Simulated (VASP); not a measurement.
# ReB2: the relaxed cell at several levels, part 2 of 3

Which functional gives the lattice of ReB2 as experiment finds it, and is a dearer one worth its cost? Left out of this account: 1 further run (vcrelax: its energy ran away). The start is a cell from a database of measured crystal structures.

VASP 6.6.1, plane waves and PAW; the level of theory is named at each step.

Still holding for the runs below: The k-mesh is coarse for a metal.

So far. Step 2 (Relaxation with PBEsol): It ends with a largest force of 0.001 eV/Å and a pressure of 0.03 GPa. The volume lies -0.6 % from that of the database's start, which holds the thermal and zero-point expansion of its experiment. The conventional cell has a = 2.890 and c = 7.483 Å.

## 3. Relaxation with r2SCAN

This step: r2SCAN; plane waves and PAW (Re, B) (VASP 6.6.1).

r2SCAN adds the kinetic-energy density, costs more than a GGA and is run with LASPH.

INCAR reads:

```
SYSTEM = ReB2
PREC = Accurate
ENCUT = 520
EDIFF = 1E-06
NELM = 100
ISMEAR = -1
SIGMA = 0.05
LREAL = .FALSE.
ALGO = Normal
METAGGA = R2SCAN
LASPH = .TRUE.
NBANDS = 19
LORBIT = 11
LWAVE = .FALSE.
LCHARG = .FALSE.
KPAR = 4
IBRION = 2
NSW = 60
ISIF = 3
EDIFFG = -0.01
```

POSCAR reads:

```
ReB2
1.0
    2.9000000000      0.0000000000      0.0000000000
   -1.4500000000      2.5114736710      0.0000000000
    0.0000000000      0.0000000000      7.4780000000
Re B
2 4
Direct
    0.3333333333      0.6666666667      0.2500000000
    0.6666666667      0.3333333333      0.7500000000
    0.3333333333      0.6666666667      0.5480000000
    0.6666666667      0.3333333333      0.0480000000
    0.3333333333      0.6666666667      0.9520000000
    0.6666666667      0.3333333333      0.4520000000
```

KPOINTS reads:

```
Automatic mesh
0
Gamma
9 9 3
0 0 0
```

PAW data sets: Re and B (PBE family, release 64).

Run with:

```bash
$ mpirun -np 4 vasp_std
```

The program printed:

```text
[banner, memory and clock lines left out]
running    4 mpi-ranks, on    1 nodes
 distrk:  each k-point on    1 cores,    4 groups
 distr:  one band on    1 cores,    1 groups

 POSCAR found type information on POSCAR ReB
 POSCAR found :  2 types and       6 ions
 [... a notice as in an earlier step ...]

 LDA part: xc-table for (None), standard interpolation
 POSCAR, INCAR and KPOINTS ok, starting setup
 FFT: planning ... GRIDC
 FFT: planning ... GRID_SOFT
 FFT: planning ... GRID
 WAVECAR not read
 entering main loop
       N       E                     dE             d eps       ncg     rms          rms(c)
DAV:   1    -0.458301297762E+01   -0.45830E+01   -0.13072E+04  1768   0.161E+03
DAV:   2    -0.135321986650E+03   -0.13074E+03   -0.12227E+03  1726   0.437E+02
DAV:   3    -0.144233354184E+03   -0.89114E+01   -0.83205E+01  1642   0.184E+02
DAV:   4    -0.144474718472E+03   -0.24136E+00   -0.23710E+00  1664   0.156E+01
DAV:   5    -0.144479887877E+03   -0.51694E-02   -0.51205E-02  1672   0.231E+00    0.581E+01
DAV:   6    -0.136996227793E+03    0.74837E+01   -0.29531E+01  1792   0.972E+01    0.106E+01
DAV:   7    -0.136930467733E+03    0.65760E-01   -0.20420E+00  1752   0.279E+01    0.129E+01
DAV:   8    -0.136893370126E+03    0.37098E-01   -0.18806E-01  1696   0.428E+00    0.952E-01
DAV:   9    -0.136887090694E+03    0.62794E-02   -0.91069E-03  1584   0.154E+00    0.512E-01
DAV:  10    -0.136886885638E+03    0.20506E-03   -0.82794E-04  1664   0.696E-01    0.323E-02
DAV:  11    -0.136886901652E+03   -0.16015E-04   -0.56032E-05  1392   0.633E-02    0.163E-02
DAV:  12    -0.136886902271E+03   -0.61917E-06   -0.60817E-06  1272   0.342E-02
   1 F= -.13688690E+03 E0= -.13688090E+03  d E =-.136887E+03
 curvature:   0.00 expect dE= 0.000E+00 dE for cont linesearch  0.000E+00
 trial: gam= 0.00000 g(F)=  0.104E-02 g(S)=  0.408E-02 ort = 0.000E+00 (trialstep = 0.100E+01)
 search vector abs. value=  0.512E-02
 bond charge predicted
       N       E                     dE             d eps       ncg     rms          rms(c)
DAV:   1    -0.136887046129E+03   -0.14448E-03   -0.38356E-01  1277   0.269E+01    0.207E+00
DAV:   2    -0.136885386045E+03    0.16601E-02   -0.12091E-02  1754   0.290E+00    0.641E-01
DAV:   3    -0.136885038147E+03    0.34790E-03   -0.86498E-04  1543   0.226E-01    0.278E-01
DAV:   4    -0.136884970650E+03    0.67497E-04   -0.13722E-04  1661   0.169E-01    0.175E-02
DAV:   5    -0.136884971497E+03   -0.84787E-06   -0.62082E-06  1114   0.378E-02
   2 F= -.13688497E+03 E0= -.13687903E+03  d E =0.193077E-02
[...]
3 F= -.13688781E+03 E0= -.13688183E+03  d E =-.908364E-03
[...]
4 F= -.13688781E+03 E0= -.13688183E+03  d E =-.908398E-03
[...]
5 F= -.13688795E+03 E0= -.13688201E+03  d E =-.141197E-03
 trial-energy change:   -0.000141  1 .order   -0.000145   -0.000392    0.000102
 step:   0.6929(harm=  0.6929)  dis= 0.00163  next Energy=  -136.887966 (dE=-0.155E-03)
 bond charge predicted
       N       E                     dE             d eps       ncg     rms          rms(c)
DAV:   1    -0.136887968234E+03   -0.16591E-04   -0.74371E-04  1428   0.339E-01    0.171E-02
DAV:   2    -0.136887965637E+03    0.25968E-05   -0.23617E-05  1545   0.805E-02    0.108E-02
DAV:   3    -0.136887965302E+03    0.33435E-06   -0.74969E-07   650   0.152E-02
   6 F= -.13688797E+03 E0= -.13688202E+03  d E =-.154633E-03
 curvature:  -0.38 expect dE=-0.185E-04 dE for cont linesearch -0.159E-06
 trial: gam= 0.13325 g(F)=  0.496E-07 g(S)=  0.491E-04 ort =-0.144E-04 (trialstep = 0.838E+00)
 search vector abs. value=  0.540E-04
 reached required accuracy - stopping structural energy minimisation
```

It took 2.8 min on 4 MPI ranks of AMD EPYC 7R43, shared host; peak memory 0.72 GiB; 11 min of CPU time.

From OUTCAR (step 3):

```text
 Found     24 irreducible k-points:

   NELECT =      26.0000    total number of electrons

 E-fermi :   7.9546

 k-point     1 :       0.0000    0.0000    0.0000
  band No.  band energies     occupation
    ...
      8       5.1723      2.00000
      9       5.5085      2.00000
     10       5.5085      2.00000
     11       5.6858      2.00000
     12       5.6858      2.00000
     13       8.0748      0.16587
     14       8.0748      0.16587
     15      10.4693      0.00000
     16      10.4693      0.00000
     17      12.1815      0.00000
    ...

 k-point     2 :       0.1111    0.0000    0.0000
  band No.  band energies     occupation
    ...
     10       5.3802      2.00000
     11       5.6432      2.00000
     12       5.9388      2.00000
     13       7.3207      1.99999
     14       7.9314      1.22783
     15       9.9251      0.00000
     16      10.1135      0.00000
     17      12.8897      0.00000
     18      13.2733      0.00000
     19      13.4081      0.00000

  Total       -0.0457505     -0.0457505      0.0438756     -0.0000000     -0.0000000     -0.0000000
  in kB       -1.3414891     -1.3414891      1.2865123     -0.0000000     -0.0000000     -0.0000000
  external PRESSURE =      -0.4654886 kB  Pullay stress =       0.0000000 kB

  energy-cutoff  :      520.00
  volume of cell :       54.64
      direct lattice vectors                 reciprocal lattice vectors
     2.902841607 -0.000000000  0.000000000     0.344490033  0.198891413  0.000000000
    -1.451420803  2.513934575  0.000000000     0.000000000  0.397782826  0.000000000
    -0.000000000 -0.000000000  7.487590163    -0.000000000 -0.000000000  0.133554318

 POSITION                                       TOTAL-FORCE (eV/Angst)
 -----------------------------------------------------------------------------------
     -0.00000      1.67596      1.87190        -0.000000     -0.000000      0.000000
      1.45142      0.83798      5.61569         0.000000      0.000000      0.000000
     -0.00000      1.67596      4.10025         0.000000      0.000000     -0.000507
      1.45142      0.83798      0.35645         0.000000      0.000000     -0.000507
     -0.00000      1.67596      7.13114        -0.000000     -0.000000      0.000507
      1.45142      0.83798      3.38734        -0.000000     -0.000000      0.000507
 -----------------------------------------------------------------------------------
    total drift:                               -0.000000      0.000000     -0.000000

  FREE ENERGIE OF THE ION-ELECTRON SYSTEM (eV)
  ---------------------------------------------------
  free  energy   TOTEN  =      -136.8879653025 eV

  energy  without entropy=     -136.8760714387  energy(sigma->0) =     -136.88201837

 total charge
# of ion       s       p       d       tot
------------------------------------------
    1        0.565   0.794   5.019   6.378
    2        0.565   0.794   5.019   6.378
    3        0.696   1.270   0.000   1.966
    4        0.696   1.270   0.000   1.966
    5        0.696   1.270   0.000   1.966
    6        0.696   1.270   0.000   1.966
--------------------------------------------------
tot          3.916   6.668  10.038  20.622

[... 9 parts as in an earlier step ...]

[... 5 further parts left out ...]
```

CONTCAR:

```
ReB2
   1.00000000000000
     2.9028416069080443   -0.0000000000000000    0.0000000000000000
    -1.4514208034540221    2.5139345747700097    0.0000000000000000
    -0.0000000000000000   -0.0000000000000000    7.4875901631733601
  Re              B
     2     4
Direct
     0.3333333332999970    0.6666666667000030    0.2500000000000000
     0.6666666667000030    0.3333333332999970    0.7500000000000000
     0.3333333332999970    0.6666666667000030    0.5476058554487833
     0.6666666667000030    0.3333333332999970    0.0476058554487832
     0.3333333332999970    0.6666666667000030    0.9523941445512167
     0.6666666667000030    0.3333333332999970    0.4523941445512168
```

Relaxation path:

```tsv
step	energy less that of the first step (eV)	largest force (eV/Å)	pressure (GPa)	volume (Å³)
1	0.0000	0.0733	1.18	54.46
2	0.0019	0.0078	-2.46	54.99
3	-0.0009	0.0444	-0.13	54.65
4	-0.0009	0.0427	-0.15	54.66
5	-0.0011	0.0088	0.00	54.64
6	-0.0011	0.0005	-0.05	54.64
```

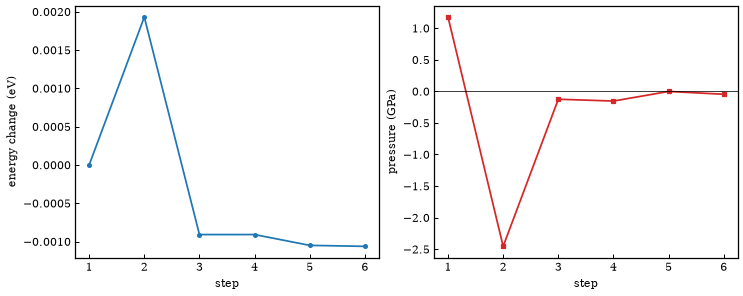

Energy and pressure along the relaxation.

```tsv
conventional cell, symmetrised	before	after	change
a (Å)	2.900	2.903	+0.1 %
b (Å)	2.900	2.903	+0.1 %
c (Å)	7.478	7.488	+0.1 %
volume (Å³/atom)	9.08	9.11	+0.3 %
```

The relaxed structure:

```
Re B
1.0
     2.90284    0.00000    0.00000
    -1.45142    2.51393    0.00000
     0.00000    0.00000    7.48759
Re B
2 4
Direct
  0.33333 0.66667 0.25000
  0.66667 0.33333 0.75000
  0.33333 0.66667 0.54761
  0.66667 0.33333 0.04761
  0.33333 0.66667 0.95239
  0.66667 0.33333 0.45239
```

Numbers from this step:

* free energy (TOTEN): -136.8880 eV
* energy at zero smearing: -136.8820 eV
* Fermi energy: 7.955 eV
* pressure: -0.04655 GPa
* SCF cycles over all ionic steps: 32

It ends at 9.107 Å³/atom, +0.3 % from the start, with -0.05 GPa left. The conventional cell has a = 2.903 and c = 7.488 Å.

## 4. Relaxation with r2SCAN + rVV10

This step: r2SCAN with rVV10; plane waves and PAW (Re, B) (VASP 6.6.1).

LUSE_VDW switches on a nonlocal correlation term for dispersion.

Changes to INCAR since step 3:

```diff
@@ -10,2 +10,6 @@
 METAGGA = R2SCAN
+LUSE_VDW = .TRUE.
+IVDW_NL = 2
+BPARAM = 11.95
+CPARAM = 0.0093
 LASPH = .TRUE.
```

POSCAR is that of step 3.

KPOINTS is that of step 3.

Run with:

```bash
$ mpirun -np 4 vasp_std
```

The program printed:

```text
[banner, memory and clock lines left out]
running    4 mpi-ranks, on    1 nodes
[...]
|                                                                             |
|               ----> ADVICE to this user running VASP <----                  |
|                                                                             |
|     You have switched on vdW-DFT.                                           |
|     This routine was written and supplied by Jiri Klimes. We recommend      |
|     that you carefully read and cite the following publications:            |
|       J. Klimes, D.R. Bowler, A. Michelides                                 |
|          J. Phys.: Cond Matt. 22 022201 (2010)                              |
|       J. Klimes, D.R. Bowler, A. Michelides                                 |
|          Phys. Rev. B. 83, 195131 (2011)                                    |
|     and references therein.                                                 |
|                                                                             |

[...]
DAV:  11    -0.136621217121E+03   -0.14744E-04   -0.57981E-05  1424   0.646E-02    0.156E-02
Total rVV10 correction in eV:      0.2653924    35.8663177
Total rVV10 correction in eV:      0.2653924    35.8663177
Total rVV10 correction in eV:      0.2653924    35.8663177
Total rVV10 correction in eV:      0.2653924    35.8663177
DAV:  12    -0.136621217552E+03   -0.43103E-06   -0.59603E-06  1272   0.342E-02
Total rVV10 correction in eV:      0.2653949    35.8663177
Total rVV10 correction in eV:      0.2653949    35.8663177
Total rVV10 correction in eV:      0.2653949    35.8663177
Total rVV10 correction in eV:      0.2653949    35.8663177
Total rVV10 correction in eV:      0.2653950    35.8663177
Total rVV10 correction in eV:      0.2653950    35.8663177
Total rVV10 correction in eV:      0.2653950    35.8663177
Total rVV10 correction in eV:      0.2653950    35.8663177
   1 F= -.13662122E+03 E0= -.13661524E+03  d E =-.136621E+03
[... from here on, the cycles between the ionic steps are left out ...]
   2 F= -.13662119E+03 E0= -.13661550E+03  d E =0.279294E-04
   3 F= -.13662167E+03 E0= -.13661583E+03  d E =-.449507E-03
   4 F= -.13662176E+03 E0= -.13661604E+03  d E =-.920034E-04
   5 F= -.13662180E+03 E0= -.13661605E+03  d E =-.137330E-03
[...]
reached required accuracy - stopping structural energy minimisation
```

It took 4.4 min on 4 MPI ranks; peak memory 1.1 GiB; 17 min of CPU time.

From OUTCAR (step 4):

```text
  Total        0.0145119      0.0145119      0.0119606      0.0000000     -0.0000000      0.0000000
  in kB        0.4266966      0.4266966      0.3516788      0.0000000     -0.0000000      0.0000000
  external PRESSURE =       0.4016907 kB  Pullay stress =       0.0000000 kB

 POSITION                                       TOTAL-FORCE (eV/Angst)
 -----------------------------------------------------------------------------------
     -0.00000      1.67369      1.87177         0.000000     -0.000000     -0.000000
      1.44946      0.83685      5.61530         0.000000      0.000000     -0.000000
     -0.00000      1.67369      4.10005        -0.000000     -0.000000     -0.000905
      1.44946      0.83685      0.35651        -0.000000     -0.000000     -0.000905
     -0.00000      1.67369      7.13055         0.000000      0.000000      0.000905
      1.44946      0.83685      3.38702         0.000000      0.000000      0.000905
 -----------------------------------------------------------------------------------
    total drift:                               -0.000000      0.000000     -0.000000

  FREE ENERGIE OF THE ION-ELECTRON SYSTEM (eV)
  ---------------------------------------------------
  free  energy   TOTEN  =      -136.6218043895 eV

  energy  without entropy=     -136.6102856491  energy(sigma->0) =     -136.61604502

[... 2 parts as in an earlier step ...]

[... 2 further parts left out ...]
[key lines of the parts left out:]
E-fermi :   7.9878
```

Relaxation path:

```tsv
step	energy less that of the first step (eV)	largest force (eV/Å)	pressure (GPa)	volume (Å³)
1	0.0000	0.0642	0.36	54.46
2	0.0000	0.0020	-0.97	54.63
3	-0.0004	0.0332	-0.29	54.54
4	-0.0005	0.0167	0.23	54.46
5	-0.0006	0.0009	0.04	54.49
```

```tsv
conventional cell, symmetrised	before	after	change
a (Å)	2.900	2.899	-0.0 %
b (Å)	2.900	2.899	-0.0 %
c (Å)	7.478	7.487	+0.1 %
volume (Å³/atom)	9.08	9.08	+0.0 %
```

The relaxed structure:

```xyz
6
Lattice="2.8989 0.0000 0.0000 -1.4495 2.5105 0.0000 0.0000 0.0000 7.4871" Properties=species:S:1:pos:R:3 pbc="T T T"
Re    0.0000    1.6737    1.8718
Re    1.4495    0.8368    5.6153
B     0.0000    1.6737    4.1000
B     1.4495    0.8368    0.3565
B     0.0000    1.6737    7.1305
B     1.4495    0.8368    3.3870
```

It ends at 9.082 Å³/atom, under 0.05 % from the start, with 0.04 GPa left. The conventional cell has a = 2.899 and c = 7.487 Å. Against plain r2SCAN, the dispersion term moves a by -0.1 % and c by -0.0 %.

## 5. Relaxation with optB88-vdW

This step: optB88-vdW; plane waves and PAW (Re, B) (VASP 6.6.1).

optB88-vdW pairs nonlocal correlation with a B88-type exchange refitted to the binding of molecular dimers.

Changes to INCAR since step 4:

```diff
@@ -9,7 +9,7 @@
 ALGO = Normal
-METAGGA = R2SCAN
+GGA = BO
+AGGAC = 0
 LUSE_VDW = .TRUE.
-IVDW_NL = 2
-BPARAM = 11.95
-CPARAM = 0.0093
+PARAM1 = 0.1833333333
+PARAM2 = 0.22
 LASPH = .TRUE.
```

POSCAR is that of step 4.

KPOINTS is that of step 4.

Run with:

```bash
$ mpirun -np 4 vasp_std
```

The program printed:

```text
[banner, memory and clock lines left out]
running    4 mpi-ranks, on    1 nodes
[...]
[... a notice as in an earlier step ...]

 [... a notice as in an earlier step ...]

 LDA part: xc-table for (Slater+PW92), standard interpolation
 POSCAR, INCAR and KPOINTS ok, starting setup
[...]
entering main loop
       N       E                     dE             d eps       ncg     rms          rms(c)
DAV:   1     0.835712067732E+02    0.83571E+02   -0.12599E+04  1771   0.155E+03
DAV:   2    -0.431938229012E+02   -0.12677E+03   -0.11880E+03  1705   0.424E+02
DAV:   3    -0.521060616103E+02   -0.89122E+01   -0.83651E+01  1651   0.177E+02
DAV:   4    -0.523640773866E+02   -0.25802E+00   -0.25391E+00  1650   0.154E+01
[...]
DAV:  11    -0.455691755557E+02   -0.55807E-05   -0.38570E-05  1648   0.134E-01    0.179E-02
DAV:  12    -0.455691789521E+02   -0.33964E-05   -0.57795E-06  1272   0.408E-02    0.259E-03
DAV:  13    -0.455691792464E+02   -0.29428E-06   -0.26672E-07   752   0.152E-02
   1 F= -.45569179E+02 E0= -.45563020E+02  d E =-.455692E+02
[... from here on, the cycles between the ionic steps are left out ...]
   2 F= -.45503296E+02 E0= -.45497009E+02  d E =0.658830E-01
   3 F= -.45594386E+02 E0= -.45588201E+02  d E =-.252072E-01
   4 F= -.45594390E+02 E0= -.45588208E+02  d E =-.252105E-01
   5 F= -.45595559E+02 E0= -.45589345E+02  d E =-.116884E-02
   6 F= -.45595637E+02 E0= -.45589432E+02  d E =-.124724E-02
   7 F= -.45595756E+02 E0= -.45589718E+02  d E =-.118636E-03
   8 F= -.45595768E+02 E0= -.45589694E+02  d E =-.130707E-03
[...]
reached required accuracy - stopping structural energy minimisation
```

Wall time 4.4 min (4 MPI ranks); peak memory 1.5 GiB; 17 min of CPU time.

Parts of OUTCAR (step 5):

```text
  Total       -0.0251510     -0.0251510     -0.0332552      0.0000000     -0.0000000      0.0000000
  in kB       -0.7256977     -0.7256977     -0.9595320      0.0000000     -0.0000000      0.0000000
  external PRESSURE =      -0.8036424 kB  Pullay stress =       0.0000000 kB

 POSITION                                       TOTAL-FORCE (eV/Angst)
 -----------------------------------------------------------------------------------
     -0.00000      1.68369      1.88483         0.000000      0.000000      0.000000
      1.45812      0.84185      5.65449        -0.000000     -0.000000      0.000000
     -0.00000      1.68369      4.12305         0.000000     -0.000000     -0.000159
      1.45812      0.84185      0.35338         0.000000     -0.000000     -0.000159
     -0.00000      1.68369      7.18594        -0.000000      0.000000      0.000159
      1.45812      0.84185      3.41628        -0.000000      0.000000      0.000159
 -----------------------------------------------------------------------------------
    total drift:                               -0.000000      0.000000     -0.000000

  FREE ENERGIE OF THE ION-ELECTRON SYSTEM (eV)
  ---------------------------------------------------
  free  energy   TOTEN  =       -45.5957676434 eV

  energy  without entropy=      -45.5836203360  energy(sigma->0) =      -45.58969399

[... 2 parts as in an earlier step ...]

[... 2 further parts left out ...]
[key lines of the parts left out:]
E-fermi :   7.7734
```

Step by step:

```tsv
step	energy less that of the first step (eV)	largest force (eV/Å)	pressure (GPa)	volume (Å³)
1	0.0000	0.1877	7.01	54.46
2	0.0659	0.0283	-12.33	57.65
3	-0.0252	0.1227	-0.21	55.54
4	-0.0252	0.1238	-0.08	55.52
5	-0.0264	0.0100	0.00	55.54
6	-0.0265	0.0163	-0.02	55.53
7	-0.0266	0.0046	-0.09	55.53
8	-0.0266	0.0002	-0.08	55.53
```

```tsv
conventional cell, symmetrised	before	after	change
a (Å)	2.900	2.916	+0.6 %
b (Å)	2.900	2.916	+0.6 %
c (Å)	7.478	7.539	+0.8 %
volume (Å³/atom)	9.08	9.25	+2.0 %
```

Final coordinates:

```xyz
6
Lattice="2.9162 0.0000 0.0000 -1.4581 2.5255 0.0000 0.0000 0.0000 7.5393" Properties=species:S:1:pos:R:3 pbc="T T T"
Re    0.0000    1.6837    1.8848
Re    1.4581    0.8418    5.6545
B     0.0000    1.6837    4.1230
B     1.4581    0.8418    0.3534
B     0.0000    1.6837    7.1859
B     1.4581    0.8418    3.4163
```

It ends at 9.255 Å³/atom, +2.0 % from the start, with -0.08 GPa left. The conventional cell has a = 2.916 and c = 7.539 Å.

[end of part 2 of 3]

[Lines on the potential files, build, host, timing and source positions are cut from VASP's logs without a mark.]

[Logs are printed without paths, hosts, clocks, repeated set-up lines and the standing remarks that a program may print on its own settings, such as how far it seeks lower states.]

[Hosts, paths, dates, database ids (printed as entryN), source tags and the programs' standing remarks are cut or masked in the printed files.]

[A measured line is paired with the nearest computed mode of its activity, which favours agreement.]

[In band tables of VASP the shares of atoms and orbitals are scaled to a sum of 1 inside the atoms' spheres.]
